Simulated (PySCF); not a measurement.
# Si₅H₁₂: NMR shifts at several levels of theory

How much do the NMR shifts of Si₅H₁₂ (`[SiH3][SiH2][SiH]([SiH3])[SiH3]`) depend on the level of theory, and what does each level cost?

Computed with PySCF 2.14.0, with density-fitted response routines of our own, on a single molecule in the gas phase. Atoms count from 0, in the outputs and in this text.

**Measured values to compare with.**

From C. Corminboeuf, T. Heine, J. Weber, Chem. Phys. Lett. 357 (2002) 1: 29Si shift of Si3, Si4 against TMS (phase not stated) -94.1 ppm; 29Si shift of Si2 against TMS (phase not stated) -131.5 ppm; 29Si shift of Si1 against TMS (phase not stated) -106.9 ppm; 29Si shift of Si0 against TMS (phase not stated) -99 ppm.

The results are compared with them further down.

### 1 The starting structure

17 atoms, charge 0, multiplicity 1; geometry from: GFN2-xTB.

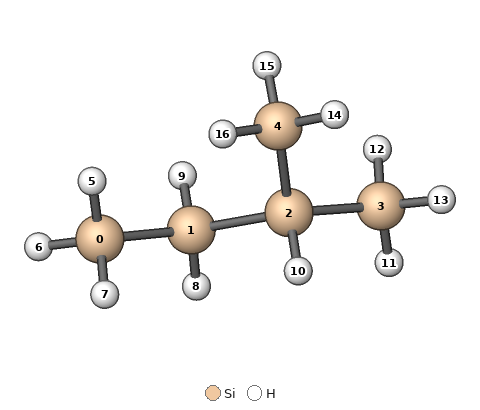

The starting geometry (silicon light orange, hydrogen white), atoms numbered; sticks join atoms by distance.

### 2 Geometry optimisation at PBE0-D3(BJ)/def2-SVP

Job settings and geometry (Å):

```
{"job": {"xc": "PBE0", "basis": "def2-SVP", "d3": "d3bj", "grid": 1, "kind": "geom"}, "charge": 0, "multiplicity": 1}
Si     3.079500    -0.618620     0.004560
Si     0.894450    -1.367810     0.135720
Si    -0.755130     0.154370    -0.528460
Si    -2.945980    -0.627320    -0.438930
Si    -0.447290     2.178880     0.573040
H      3.255250     0.603980     0.794730
H      4.096610    -1.558680     0.483030
H      3.445870    -0.283810    -1.374640
H      0.745750    -2.640060    -0.590750
H      0.600450    -1.752430     1.527940
H     -0.479790     0.425180    -1.962230
H     -3.141220    -1.863560    -1.199400
H     -3.334630    -0.919140     0.943560
H     -3.932870     0.327420    -0.952370
H     -1.348890     3.247440     0.140320
H     -0.658720     2.020460     2.014100
H      0.912640     2.697760     0.409970
```

Log:

```text
step   0  E = -1453.59686575  max force = 0.012185
step   1  E = -1453.60394860  max force = 0.007224
step   2  E = -1453.60470641  max force = 0.003829
step   3  E = -1453.60495756  max force = 0.000764
step   4  E = -1453.60503394  max force = 0.000846
step   5  E = -1453.60509981  max force = 0.000825
step   6  E = -1453.60511347  max force = 0.000417
optimisation converged
```

Wall time 81 s (1 thread, shared host).

Step by step:

```tsv
step	energy from step 0 (eV)	largest force component (eV/Å)
0	0.0000	0.6266
1	-0.1927	0.3715
2	-0.2134	0.1969
3	-0.2202	0.0393
4	-0.2223	0.0435
5	-0.2241	0.0424
6	-0.2244	0.0214
```

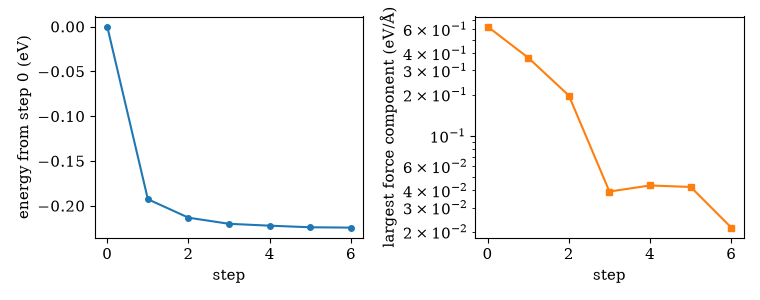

Energy and force, step by step.

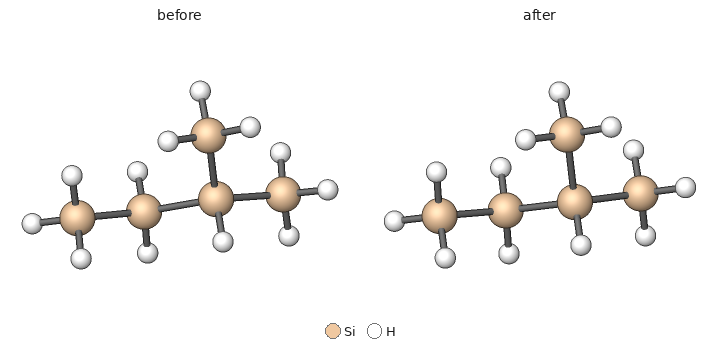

Before and after, at one scale.

Distances of close pairs at the start and the end, largest changes first:

```tsv
bond	before (Å)	after (Å)	change (Å)
Si4–H14	1.464	1.495	+0.032
Si0–Si1	2.314	2.345	+0.031
Si3–H11	1.464	1.495	+0.031
Si4–H16	1.465	1.495	+0.031
Si4–H15	1.465	1.496	+0.030
Si3–H12	1.465	1.496	+0.030
Si0–H6	1.465	1.495	+0.030
Si0–H7	1.466	1.495	+0.030
```

The end geometry stands in the next job.

```tsv
at the end point	value
point group (found at 0.08 Å tolerance)	C1
rotational constants (GHz, main isotopes)	1.831, 0.784, 0.590
dipole moment (D)	0.10
```

### 3 Nuclear shieldings: PBE0/cc-pVDZ

Job settings and geometry (Å):

```
{"job": {"kind": "nmr", "xc": "PBE0", "basis": "cc-pVDZ", "pop": true}, "charge": 0, "multiplicity": 1}
Si     3.011214    -0.584214     0.014723
Si     0.824571    -1.418663     0.156906
Si    -0.681097     0.186431    -0.652819
Si    -2.874764    -0.608938    -0.431591
Si    -0.418969     2.156871     0.589299
H      3.118650     0.670042     0.822053
H      4.011786    -1.571720     0.524354
H      3.329995    -0.262965    -1.410543
H      0.704710    -2.687968    -0.628219
H      0.488174    -1.708794     1.587163
H     -0.377022     0.463154    -2.094727
H     -3.049520    -1.882155    -1.195872
H     -3.144509    -0.875528     1.015161
H     -3.866059     0.394903    -0.927721
H     -1.387608     3.200544     0.132625
H     -0.673921     1.862340     2.033189
H      0.970370     2.690721     0.446209
```

With the program's defaults for keys left out, this is: GIAO PBE0/cc-pVDZ NMR shielding, non-relativistic, gas phase.

Log:

```text
coarse grid: 15560 points
cycle   1  E = -1454.0071389257  dE = -3.570e-01  |g| = 1.229e-01  |ddm| = 6.712e+00
cycle   2  E = -1454.0116501054  dE = -4.511e-03  |g| = 4.583e-02  |ddm| = 5.850e-01
cycle   3  E = -1454.0122726135  dE = -6.225e-04  |g| = 2.583e-02  |ddm| = 2.022e-01
cycle   4  E = -1454.0125554081  dE = -2.828e-04  |g| = 4.162e-03  |ddm| = 8.313e-02
cycle   5  E = -1454.0125622477  dE = -6.840e-06  |g| = 8.378e-04  |ddm| = 1.499e-02
final grid: 124096 points
cycle   6  E = -1454.0371523782  dE = -4.522e-06  |g| = 1.139e-03  |ddm| = 2.486e-02
cycle   7  E = -1454.0371526129  dE = -2.347e-07  |g| = 7.833e-04  |ddm| = 6.515e-03
cycle   8  E = -1454.0371528655  dE = -2.526e-07  |g| = 5.559e-05  |ddm| = 2.795e-03
cycle   9  E = -1454.0371528667  dE = -1.158e-09  |g| = 2.565e-05  |ddm| = 2.068e-04
cycle  10  E = -1454.0371528670  dE = -2.899e-10  |g| = 5.191e-06  |ddm| = 7.755e-05
converged SCF energy = -1454.0371528670

GIAO shielding tensors (ppm)
atom      isotropic    diamagn.    paramagn.     s11        s22        s33       span
  0 Si     508.071     882.159    -374.088    501.295    507.390    515.527     14.231
  1 Si     514.569     884.299    -369.730    504.623    518.214    520.871     16.247
  2 Si     528.350     885.362    -357.011    518.780    527.090    539.180     20.400
  3 Si     505.359     882.112    -376.753    497.299    499.567    519.211     21.912
  4 Si     508.716     883.156    -374.439    502.024    506.263    517.863     15.839
  5 H       27.658      30.161      -2.504     23.610     27.133     32.231      8.621
  6 H       27.524      28.118      -0.594     23.965     24.777     33.829      9.864
  7 H       27.741      29.464      -1.723     24.335     25.990     32.897      8.561
  8 H       27.639      30.178      -2.539     23.620     25.703     33.596      9.976
  9 H       27.869      31.005      -3.136     24.491     26.029     33.087      8.596
 10 H       28.081      30.936      -2.855     24.516     25.657     34.070      9.554
 11 H       27.506      29.055      -1.549     23.818     25.488     33.213      9.395
 12 H       27.741      29.694      -1.953     24.549     25.893     32.782      8.233
 13 H       27.489      28.757      -1.267     23.752     25.245     33.471      9.719
 14 H       27.562      29.458      -1.897     23.833     25.264     33.589      9.756
 15 H       27.808      30.554      -2.746     24.834     25.720     32.869      8.036
 16 H       27.488      30.572      -3.085     23.253     26.529     32.682      9.429
```

Wall time 21 s (1 thread, shared host).

Shifts follow as δ = σ(reference) − σ, with reference shieldings (ppm) from runs at the same level and on the same kind of geometry: 1H TMS 31.29, 29Si TMS 418.6. The references are single molecules in the gas phase. Atoms listed in one row are averaged.

```tsv
atoms	environment	σ (ppm)	δ (ppm)	measured
H11, H12, H13, H14, H15, H16	hydrogen on a silicon bonded to Si	27.60	3.69	–
H5, H6, H7	hydrogen on a silicon bonded to Si	27.64	3.65	–
H8, H9	hydrogen on a silicon bonded to 2 Si	27.75	3.54	–
H10	hydrogen on a silicon bonded to 3 Si	28.08	3.21	–
Si3, Si4	silicon bonded to Si, 3 H	507.0	-88.4	-94.1
Si0	silicon bonded to Si, 3 H	508.1	-89.5	-99.0
Si1	silicon bonded to 2 Si, 2 H	514.6	-96.0	-106.9
Si2	silicon bonded to 3 Si, H	528.4	-109.7	-131.5
```

Measured values: C. Corminboeuf, T. Heine, J. Weber, Chem. Phys. Lett. 357 (2002) 1, against TMS.

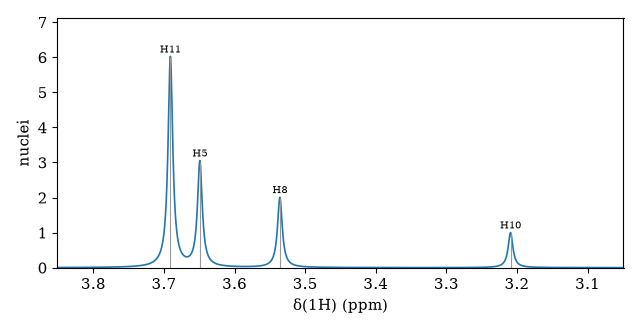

1H lines at the computed shifts, without couplings. Lines are broadened to a width of 0.01 ppm (Lorentzian).

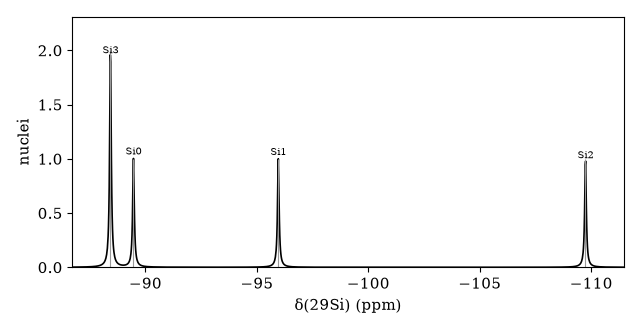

29Si lines at the computed shifts, without couplings. Lines are broadened to a width of 0.09 ppm (Lorentzian).

Charges from the same density, by scheme (e):

```tsv
atoms	Mulliken	IAO	Hirshfeld	ESP fit
Si0	0.09	0.27	0.21	0.10
Si1	0.02	0.15	0.14	0.07
Si2	-0.12	0.01	0.08	0.07
Si3, Si4	0.11	0.28	0.21	0.06
```

ESP fit charges:

Si0 0.10; Si1 0.07; Si2 0.07; Si3 0.06; Si4 0.07; H5 -0.04; H6 -0.03; H7 -0.04; H8 -0.04; H9 -0.04; H10 -0.04; H11 -0.03; H12 -0.03; H13 -0.02; H14 -0.03; H15 -0.03; H16 -0.03

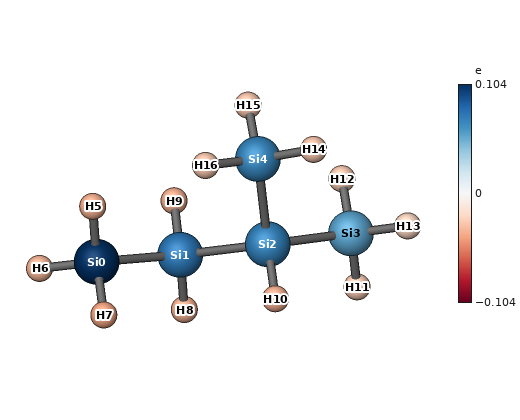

ESP fit charges, as colours on the atoms.

Mayer bond orders: Si0–Si1 0.97, Si1–Si2 0.94, Si2–Si3 0.97, Si2–Si4 0.96.

### 4 Nuclear shieldings: PBE0/aug-cc-pVDZ

Settings changed since step 3:

```diff
@@ -1,2 +1,2 @@
-{"job": {"kind": "nmr", "xc": "PBE0", "basis": "cc-pVDZ", "pop": true}, "charge": 0, "multiplicity": 1}
+{"job": {"kind": "nmr", "xc": "PBE0", "basis": "aug-cc-pVDZ", "pop": true}, "charge": 0, "multiplicity": 1}
 Si     3.011214    -0.584214     0.014723
```

Level: GIAO PBE0/aug-cc-pVDZ NMR shielding, non-relativistic, gas phase.

Log:

```text
coarse grid: 15560 points
cycle   1  E = -1454.0128692561  dE = -3.642e-01  |g| = 1.245e-01  |ddm| = 8.290e+00
cycle   2  E = -1454.0175012952  dE = -4.632e-03  |g| = 4.063e-02  |ddm| = 7.883e-01
cycle   3  E = -1454.0179249823  dE = -4.237e-04  |g| = 2.550e-02  |ddm| = 2.415e-01
cycle   4  E = -1454.0182034830  dE = -2.785e-04  |g| = 4.159e-03  |ddm| = 8.766e-02
cycle   5  E = -1454.0182102561  dE = -6.773e-06  |g| = 9.960e-04  |ddm| = 1.695e-02
final grid: 124096 points
cycle   6  E = -1454.0428789581  dE = -1.147e-05  |g| = 1.290e-03  |ddm| = 1.459e-01
cycle   7  E = -1454.0428792956  dE = -3.375e-07  |g| = 8.792e-04  |ddm| = 1.275e-02
cycle   8  E = -1454.0428796122  dE = -3.165e-07  |g| = 7.462e-05  |ddm| = 3.368e-03
cycle   9  E = -1454.0428796143  dE = -2.179e-09  |g| = 3.520e-05  |ddm| = 4.822e-04
cycle  10  E = -1454.0428796149  dE = -5.207e-10  |g| = 7.492e-06  |ddm| = 1.391e-04
converged SCF energy = -1454.0428796149

GIAO shielding tensors (ppm)
atom      isotropic    diamagn.    paramagn.     s11        s22        s33       span
  0 Si     513.812     893.705    -379.892    507.608    509.436    524.392     16.783
  1 Si     511.774     892.785    -381.011    501.931    510.703    522.688     20.757
  2 Si     526.939     887.555    -360.617    514.493    522.155    544.168     29.675
  3 Si     508.131     892.672    -384.541    496.687    500.390    527.318     30.631
  4 Si     509.419     894.678    -385.258    499.780    504.724    523.754     23.974
  5 H       27.584      31.542      -3.958     23.546     27.122     32.083      8.537
  6 H       27.480      28.664      -1.184     24.046     24.751     33.644      9.598
  7 H       27.706      30.784      -3.078     24.347     25.994     32.777      8.430
  8 H       27.586      31.265      -3.680     23.673     25.670     33.414      9.741
  9 H       27.807      31.835      -4.028     24.526     25.937     32.959      8.433
 10 H       28.024      29.673      -1.649     24.486     25.661     33.925      9.439
 11 H       27.468      30.441      -2.973     23.874     25.472     33.059      9.185
 12 H       27.703      31.453      -3.750     24.573     25.849     32.686      8.113
 13 H       27.446      30.057      -2.611     23.795     25.231     33.312      9.517
 14 H       27.529      30.719      -3.189     23.897     25.257     33.434      9.536
 15 H       27.775      32.036      -4.261     24.857     25.672     32.796      7.939
 16 H       27.424      31.838      -4.413     23.215     26.523     32.536      9.321
```

It took 45 s on 1 thread, shared host.

In short: δ Si3 -92.1, Si1 -95.1, Si0 -97.1, Si2 -110.2, H11 3.84, H5 3.81 ppm (means over like atoms).

### 5 Nuclear shieldings: PBE0/pcSseg-0

Settings changed since step 4:

```diff
@@ -1,2 +1,2 @@
-{"job": {"kind": "nmr", "xc": "PBE0", "basis": "aug-cc-pVDZ", "pop": true}, "charge": 0, "multiplicity": 1}
+{"job": {"kind": "nmr", "xc": "PBE0", "basis": "pcSseg-0", "pop": true}, "charge": 0, "multiplicity": 1}
 Si     3.011214    -0.584214     0.014723
```

Method: GIAO PBE0/pcSseg-0 NMR shielding, non-relativistic, gas phase.

Log:

```text
coarse grid: 15560 points
cycle   1  E = -1452.1112553058  dE = -4.757e-01  |g| = 1.808e-01  |ddm| = 3.703e+00
cycle   2  E = -1452.1161334046  dE = -4.878e-03  |g| = 1.100e-01  |ddm| = 3.844e-01
cycle   3  E = -1452.1200885808  dE = -3.955e-03  |g| = 1.503e-02  |ddm| = 2.108e-01
cycle   4  E = -1452.1201811315  dE = -9.255e-05  |g| = 4.963e-03  |ddm| = 4.231e-02
cycle   5  E = -1452.1201906324  dE = -9.501e-06  |g| = 6.689e-04  |ddm| = 1.023e-02
final grid: 124096 points
cycle   6  E = -1452.3006626874  dE = -7.485e-06  |g| = 8.873e-04  |ddm| = 1.588e-02
cycle   7  E = -1452.3006628166  dE = -1.292e-07  |g| = 6.268e-04  |ddm| = 3.026e-03
cycle   8  E = -1452.3006629639  dE = -1.472e-07  |g| = 5.638e-05  |ddm| = 1.282e-03
cycle   9  E = -1452.3006629651  dE = -1.240e-09  |g| = 2.096e-05  |ddm| = 1.542e-04
cycle  10  E = -1452.3006629653  dE = -1.598e-10  |g| = 3.058e-06  |ddm| = 4.419e-05
converged SCF energy = -1452.3006629653

GIAO shielding tensors (ppm)
atom      isotropic    diamagn.    paramagn.     s11        s22        s33       span
  0 Si     505.047     880.505    -375.458    490.612    501.644    522.884     32.272
  1 Si     513.678     881.926    -368.248    499.635    502.701    538.698     39.062
  2 Si     540.288     883.165    -342.877    533.200    534.516    553.147     19.948
  3 Si     493.710     880.474    -386.764    473.742    481.306    526.081     52.339
  4 Si     497.580     880.884    -383.304    483.385    485.555    523.799     40.414
  5 H       29.546      29.402       0.145     24.816     29.524     34.299      9.483
  6 H       29.541      29.217       0.323     25.493     26.665     36.463     10.970
  7 H       29.605      29.428       0.177     25.700     27.845     35.270      9.570
  8 H       29.739      30.810      -1.072     24.748     28.034     36.434     11.685
  9 H       29.860      30.518      -0.658     25.556     28.329     35.694     10.139
 10 H       30.184      31.303      -1.118     26.109     27.583     36.861     10.753
 11 H       29.403      29.499      -0.095     25.064     27.413     35.731     10.667
 12 H       29.528      29.424       0.104     25.711     27.817     35.056      9.344
 13 H       29.434      29.560      -0.126     25.085     27.157     36.060     10.974
 14 H       29.540      29.953      -0.414     25.249     27.168     36.202     10.952
 15 H       29.623      29.783      -0.161     26.179     27.505     35.184      9.005
 16 H       29.447      29.831      -0.384     24.550     28.796     34.996     10.446
```

Run time: 9.1 s. Hardware: 1 thread, shared host.

In short: δ Si3 -147.1, Si0 -156.5, Si1 -165.2, Si2 -191.8, H11 3.34, H5 3.27 ppm (means over like atoms).

### 6 Side by side: NMR shifts

Shifts (ppm) of some atoms, chosen among heavy atoms and hydrogens apart, means over like atoms, with basis size and wall time:

```tsv
run	H5	H8	H10	Si3	Si0	Si1	Si2	functions	time
PBE0/cc-pVDZ	3.65	3.54	3.21	-88.4	-89.5	-96.0	-109.7	150	21 s
PBE0/aug-cc-pVDZ	3.81	3.70	3.37	-92.1	-97.1	-95.1	-110.2	243	45 s
PBE0/pcSseg-0	3.27	3.03	2.65	-147.1	-156.5	-165.2	-191.8	89	9.1 s
measured	–	–	–	-94.1	-99.0	-106.9	-131.5	–	–
```

Measured: C. Corminboeuf, T. Heine, J. Weber, Chem. Phys. Lett. 357 (2002) 1.

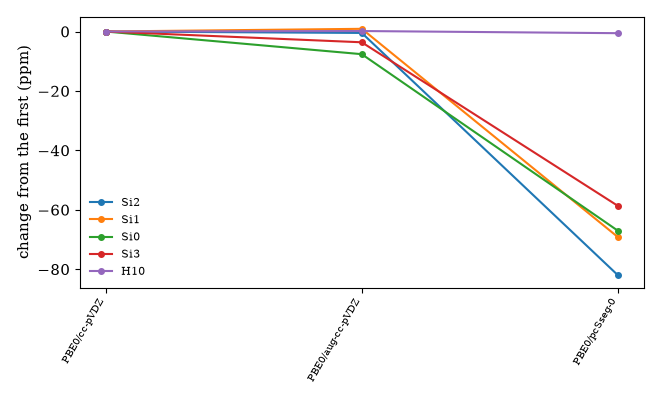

How five of the tabulated atoms move from run to run.

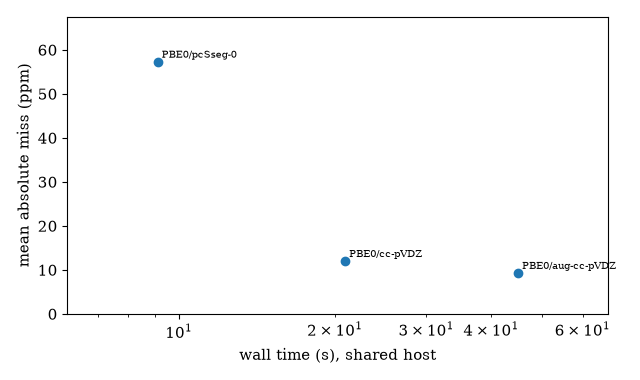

Cost against miss for the 4 measured 29Si shifts.

### 7 Outcome

| quantity | value |
| --- | --- |
| point group | C1 |
| rotational constants (main isotopes) | 1.83, 0.78, 0.59 GHz |
| 1H shifts against TMS (PBE0/cc-pVDZ, means over atoms taken as alike) | 3.69, 3.65, 3.54, 3.21 ppm |
| 29Si shifts against TMS (PBE0/cc-pVDZ, means over atoms taken as alike) | -88.4, -89.5, -96.0, -109.7 ppm |
| measured, and computed on the same scale | Si3 δ -94.1, -88.4; Si2 δ -131.5, -109.7; Si1 δ -106.9, -96.0; Si0 δ -99.0, -89.5 ppm |
| range of the shift of Si2 | -191.8 to -109.7 ppm |

Single values in the summary come from the first run of each kind that ended normally (PBE0/cc-pVDZ), which need not be the best level. The optimisation took 6 steps and gained 0.224 eV; among the close pairs (by a distance rule), Si4–H14 changed most, from 1.464 to 1.495 Å. No frequency check was run at this level, so the end point may be a saddle. Against the measured 29Si shifts the unscaled results are off by 12.0 ppm on average (signed mean +12.0, 4 signals). Vibration, temperature and solvent are missing from the calculation, and it holds one conformer, so part of the miss against the measured shifts is not the functional's. In ppm, Si2 moves most: its shift spreads over 82.0 ppm, from -191.8 (PBE0/pcSseg-0) to -109.7 (PBE0/cc-pVDZ). Most of that comes from the computed reference, not from the atom's own shielding. For the 4 measured 29Si shifts, PBE0/aug-cc-pVDZ misses least (9.3 ppm, 45 s) and PBE0/pcSseg-0 most (57.3 ppm, 9.1 s). One molecule ranks no method: errors cancel, and vibration and temperature are missing from all runs.
